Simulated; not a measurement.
**Field-gradient calculation, with input and output: FeB₂₆As₂₇ (part 1 of 4)**

The run: field-gradient calculation of FeB₂₆As₂₇ (defect cell, 54 atoms in the cell). Method and program: DFT, PBE, plane waves, PAW, spin-polarised.

The structure derives from an entry of the Crystallography Open Database.

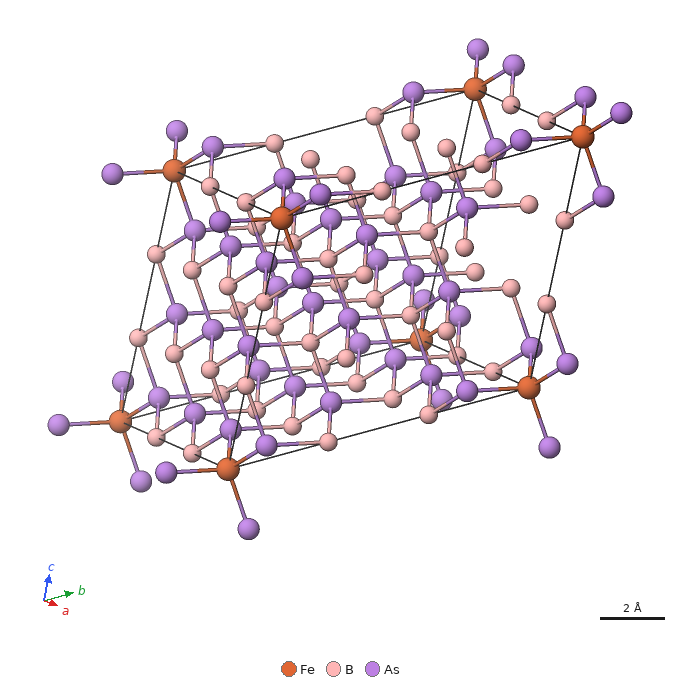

The input geometry (ball-and-stick view of the cell of the calculation, seen slightly off an axis; bonded neighbours outside the cell are drawn too). An atom can appear more than once, as a periodic image.

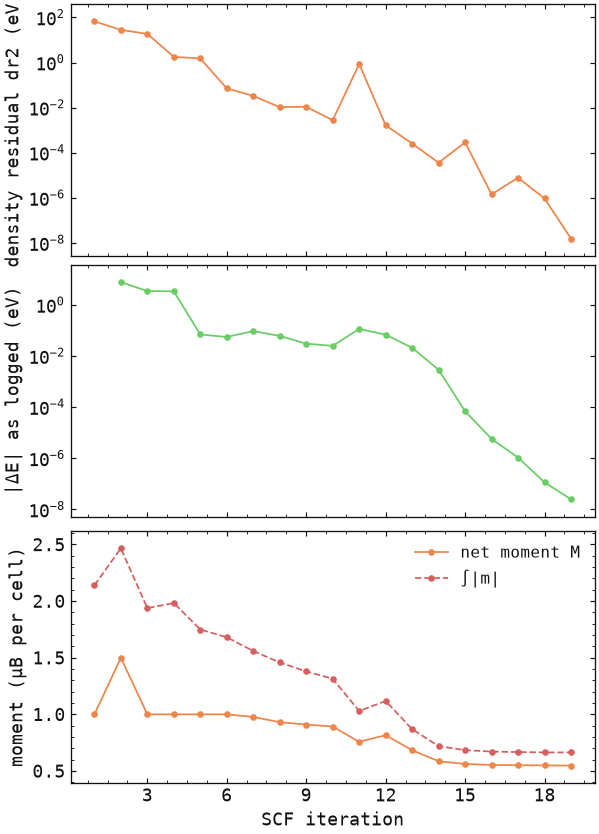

Convergence of the self-consistent field: density residual dr2, size of the energy change and magnetic moment against the SCF iteration. The residual falls unevenly and jumps up by a factor of two or more 3 times on the way down. The net moment goes from 1.0 to 0.5 μB per cell.

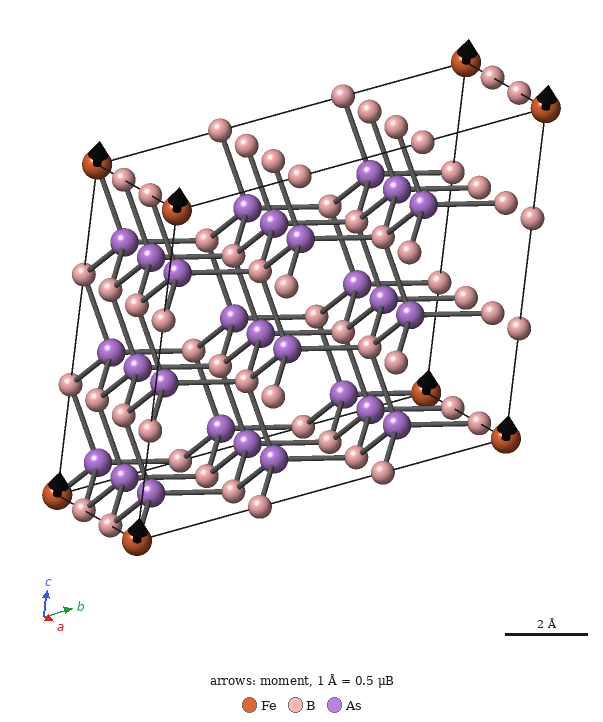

Magnetic moments of the sites as black arrows (ball-and-stick view of the cell of the calculation, seen slightly off an axis); small moments hardly show. The run is collinear, so the axis drawn is arbitrary. Site moments: Fe1 (0.36 μB). They are counted near the atoms and needn't add up to the moment of the cell. Atoms are counted from 1 in the order of the input.

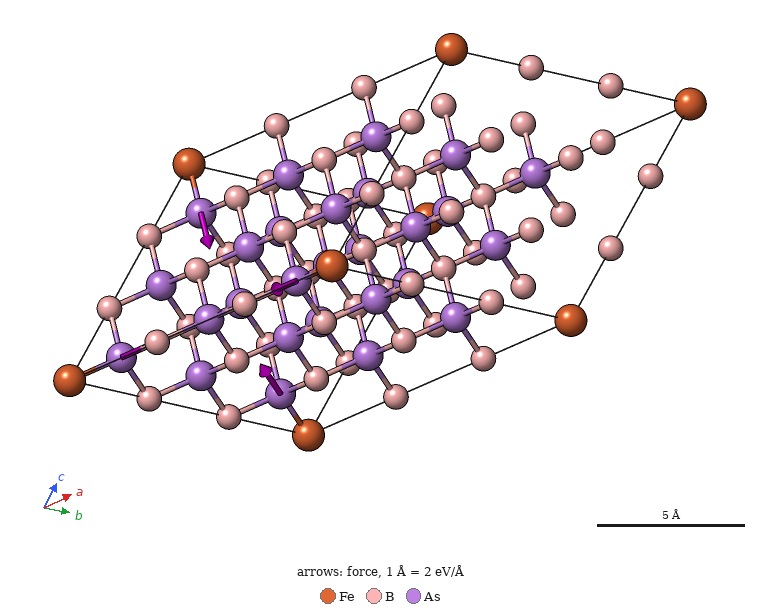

Forces on the atoms as pink arrows (ball-and-stick view of the cell of the calculation, seen at an oblique angle); the smallest are left out. The largest act on As28, As30, As34, As46 (3.08 eV/Å). Atoms are counted from 1 in the order of the input and aren't labelled in the picture. The geometry is not a stationary point of this energy.

The input and output of the run follow.

## Input
```yaml
crystal:
  lattice:
    - [0.0, 7.1655, 7.1655]
    - [7.1655, 0.0, 7.1655]
    - [7.1655, 7.1655, 0.0]
  atoms:
    - { symbol: Fe, position: [0.0, 0.0, 0.0], spin: 5.0 }
    - { symbol: B, position: [0.0, 0.0, 0.3333333333] }
    - { symbol: B, position: [0.0, 0.0, 0.6666666667] }
    - { symbol: B, position: [0.0, 0.3333333333, 0.0] }
    - { symbol: B, position: [0.0, 0.3333333333, 0.3333333333] }
    - { symbol: B, position: [0.0, 0.3333333333, 0.6666666667] }
    - { symbol: B, position: [0.0, 0.6666666667, 0.0] }
    - { symbol: B, position: [0.0, 0.6666666667, 0.3333333333] }
    - { symbol: B, position: [0.0, 0.6666666667, 0.6666666667] }
    - { symbol: B, position: [0.3333333333, 0.0, 0.0] }
    - { symbol: B, position: [0.3333333333, 0.0, 0.3333333333] }
    - { symbol: B, position: [0.3333333333, 0.0, 0.6666666667] }
    - { symbol: B, position: [0.3333333333, 0.3333333333, 0.0] }
    - { symbol: B, position: [0.3333333333, 0.3333333333, 0.3333333333] }
    - { symbol: B, position: [0.3333333333, 0.3333333333, 0.6666666667] }
    - { symbol: B, position: [0.3333333333, 0.6666666667, 0.0] }
    - { symbol: B, position: [0.3333333333, 0.6666666667, 0.3333333333] }
    - { symbol: B, position: [0.3333333333, 0.6666666667, 0.6666666667] }
    - { symbol: B, position: [0.6666666667, 0.0, 0.0] }
    - { symbol: B, position: [0.6666666667, 0.0, 0.3333333333] }
    - { symbol: B, position: [0.6666666667, 0.0, 0.6666666667] }
    - { symbol: B, position: [0.6666666667, 0.3333333333, 0.0] }
    - { symbol: B, position: [0.6666666667, 0.3333333333, 0.3333333333] }
    - { symbol: B, position: [0.6666666667, 0.3333333333, 0.6666666667] }
    - { symbol: B, position: [0.6666666667, 0.6666666667, 0.0] }
    - { symbol: B, position: [0.6666666667, 0.6666666667, 0.3333333333] }
    - { symbol: B, position: [0.6666666667, 0.6666666667, 0.6666666667] }
    - { symbol: As, position: [0.0833333333, 0.0833333333, 0.0833333333] }
    - { symbol: As, position: [0.0833333333, 0.0833333333, 0.4166666667] }
    - { symbol: As, position: [0.0833333333, 0.0833333333, 0.75] }
    - { symbol: As, position: [0.0833333333, 0.4166666667, 0.0833333333] }
    - { symbol: As, position: [0.0833333333, 0.4166666667, 0.4166666667] }
    - { symbol: As, position: [0.0833333333, 0.4166666667, 0.75] }
    - { symbol: As, position: [0.0833333333, 0.75, 0.0833333333] }
    - { symbol: As, position: [0.0833333333, 0.75, 0.4166666667] }
    - { symbol: As, position: [0.0833333333, 0.75, 0.75] }
    - { symbol: As, position: [0.4166666667, 0.0833333333, 0.0833333333] }
    - { symbol: As, position: [0.4166666667, 0.0833333333, 0.4166666667] }
    - { symbol: As, position: [0.4166666667, 0.0833333333, 0.75] }
    - { symbol: As, position: [0.4166666667, 0.4166666667, 0.0833333333] }
    - { symbol: As, position: [0.4166666667, 0.4166666667, 0.4166666667] }
    - { symbol: As, position: [0.4166666667, 0.4166666667, 0.75] }
    - { symbol: As, position: [0.4166666667, 0.75, 0.0833333333] }
    - { symbol: As, position: [0.4166666667, 0.75, 0.4166666667] }
    - { symbol: As, position: [0.4166666667, 0.75, 0.75] }
    - { symbol: As, position: [0.75, 0.0833333333, 0.0833333333] }
    - { symbol: As, position: [0.75, 0.0833333333, 0.4166666667] }
    - { symbol: As, position: [0.75, 0.0833333333, 0.75] }
    - { symbol: As, position: [0.75, 0.4166666667, 0.0833333333] }
    - { symbol: As, position: [0.75, 0.4166666667, 0.4166666667] }
    - { symbol: As, position: [0.75, 0.4166666667, 0.75] }
    - { symbol: As, position: [0.75, 0.75, 0.0833333333] }
    - { symbol: As, position: [0.75, 0.75, 0.4166666667] }
    - { symbol: As, position: [0.75, 0.75, 0.75] }
magnetization:
  spin_polarized: true
kpoints:
  mp_grid: { grid: [2, 2, 2] }
scf:
  occupations: { method: tetrahedron_uncorrected }
hamiltonian:
  xc: pbe
  pseudopotentials: { kind: paw }
output:
  forces: true
  stress: true
  populations: true
  efg:
    quadrupole_moments_barn: { Fe: 0.16, B: 0.04059, As: 0.311 }
    contact_densities: true
```

Launched with:
```bash
dft run input.yaml --threads 4 --pin off --max-ram 10240MiB --backend cpu --events-out ev --progress --plain --runs-dir out
```

## Log
```
band count auto-derived: 312 (N_el = 499.0; filled up to band 250; 306 by the electrons, moments and atoms)
Engine: dft, aarch64-unknown-linux-gnu
Pseudopotentials: kind: paw
Pseudopotential: Fe, paw, valence charge 16, recommended cutoff 420 eV (normal), Fe.paw
Pseudopotential: B, paw, valence charge 3, recommended cutoff 420 eV (normal), B.paw
Pseudopotential: As, paw, valence charge 15, recommended cutoff 420 eV (normal), As.paw
Functional definition: PBE
  parameter kappa = 0.804
  parameter beta = 0.06672455060314922
  exchange = pbe_x(kappa = kappa, mu = beta*pi^2/3)
  correlation = pbe_c(beta = beta)
Crystal: 54 atoms, lattice volume = 735.816 Å³
Basis set: ecut = 420 eV, 14331 PW (Γ), exchange–correlation on 144×144×144 points (8 copies of the dense FFT grid, shifted against one another)
Bands: 312, of which v1, the nominal top of the filled ones, is band 250 counted from 1 (249 counted from 0)
Symmetry: 24 space group operations
Space group: F-43m (ITA 216), of the structure as read, at distance tolerance 9.0e-5 Å
Magnetic group: BNS 216.74 (UNI 1576), of the structure as read, at distance tolerance 9.0e-5 Å
k-points: 3 of 8
Non-local potential: Fe, projectors of the file, l = 0: 3, l = 1: 2, l = 2: 3, l = 3: 1
Non-local potential: B, projectors of the file, l = 0: 2, l = 1: 2, l = 2: 1
Non-local potential: As, projectors of the file, l = 0: 2, l = 1: 2, l = 2: 3, l = 3: 1
PAW form: soft (Blöchl's): semilocal exchange-correlation on the pseudo side does not see the compensation charge
PAW one-centre angular grid: Fe, 590 points (default); XC on 64 Gauss nodes
PAW one-centre angular grid: B, 110 points (default); XC on 64 Gauss nodes
PAW one-centre angular grid: As, 590 points (default); XC on 64 Gauss nodes
Initial density: superposition of atomic densities (chi_scale 0.1, normalization cell)
Starting moments: Σ|m| = 5 μB on 1 of 54 sites
Initial wavefunctions: pseudopotential atomic-orbital guess
Functional: x = pbe(κ = 0.804, μ = 0.2195149727645171), c = pbe(β = 0.06672455060314922)
```

The run behind this (54 atoms in its input) needed 66 s on 4 threads of Arm Neoverse V2, with a peak memory of 4.2 GiB. The host was shared, and the program was a development build.
